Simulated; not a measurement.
**Run report: H₂, single-point calculation**

System: H₂.
Method: RKS wB97X-V/def2-TZVPP.

The geometry comes from this level: PBE0-D4/def2-TZVP.

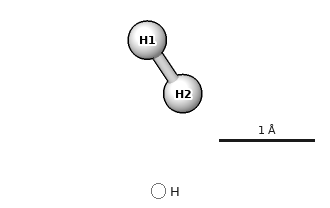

**Figure 1.** The structure (ball-and-stick view, seen at an oblique angle; atoms are numbered from 1 in the order of the input). Bond lengths as drawn: H–H 0.75 Å.

### Results in brief

| quantity | value |
| --- | --- |
| outcome | converged |
| total energy | −31.9086 eV |
| SCF solution under orbital rotations | stable |
| hardware | 4 threads of Intel Xeon, 31 GiB of memory available, shared host |
| peak memory | 0.43 GiB |

### Input file
```yaml
crystal:
  periodic: [false, false, false]
  atoms:
    - {symbol: H, position_ang: [-0.185194, 1.584481, 2.112722]}
    - {symbol: H, position_ang: [0.133648, 0.915311, 2.198538]}
basis:
  gaussian: {orbitals: def2-TZVPP}
hamiltonian: {xc: {name: wB97X-V}}
```

Launched with:
```bash
dft run in.yaml --threads 4 --pin off --events-out ev --progress --plain --max-ram 9574MiB
```

### Output
```
Functional definition: wB97X-V
  name "wB97X-V"
  cite "Mardirossian & Head-Gordon, Phys. Chem. Chem. Phys. 16, 9904 (2014) doi:10.1039/C3CP54374A"
  cite "Becke, J. Chem. Phys. 107, 8554 (1997) doi:10.1063/1.475007"
  cite "Vydrov & Van Voorhis, J. Chem. Phys. 133, 244103 (2010) doi:10.1063/1.3521275"
  parameter omega = 0.3/bohr
  parameter cx = 0.167
  parameter cx1 = 0.603
  parameter cx2 = 1.194
  parameter css0 = 0.556
  parameter css1 = -0.257
  parameter cos0 = 1.219
  parameter cos1 = -1.850
  parameter b = 6.0
  parameter c = 0.01
  exchange = spin_sum(e_x_unif_sr(omega)*poly(b97_u_x, 1 - cx, cx1, cx2)) + cx*exact_x_sr(omega) + exact_x_lr(omega)
  correlation = spin_sum(e_c_pw_same_spin*poly(b97_u_same, css0, css1))
      + integral(e_c_pw_opposite_spin*poly(b97_u_opposite, cos0, cos1)) + vv10(b, c)
118 factors; their error is unknown
42 factors; integrals over basis functions are off by at most 3.0e-5 eV
mean field evaluation 1: about -31.8868 eV, gradient 2.2e0 eV
mean field evaluation 2: about -31.9003 eV, gradient 3.8e-1 eV
mean field evaluation 4: about -31.9087 eV, gradient 4.2e-1 eV
mean field evaluation 8: about -31.9086 eV, gradient 6.3e-5 eV
mean field -31.90859744 eV, -1.1726193275 hartree, gradient 8.8e-5 eV, S^2 0.000000; 0 other end points of the search recorded, 0 dependent functions left out
reference -31.90859644 eV, -1.1726192907 hartree; 1, 1 occupied and 27, 27 virtual orbitals, 118 factors
Total energy: -31.90859644 eV, -1.1726192907 hartree
```

Cost: the wB97X-V/def2-TZVPP run behind this (2 atoms in its input) took 0.1 s on 4 threads of Intel Xeon 6975P-C. The machine was shared, so the time is rough. The program was a development build.
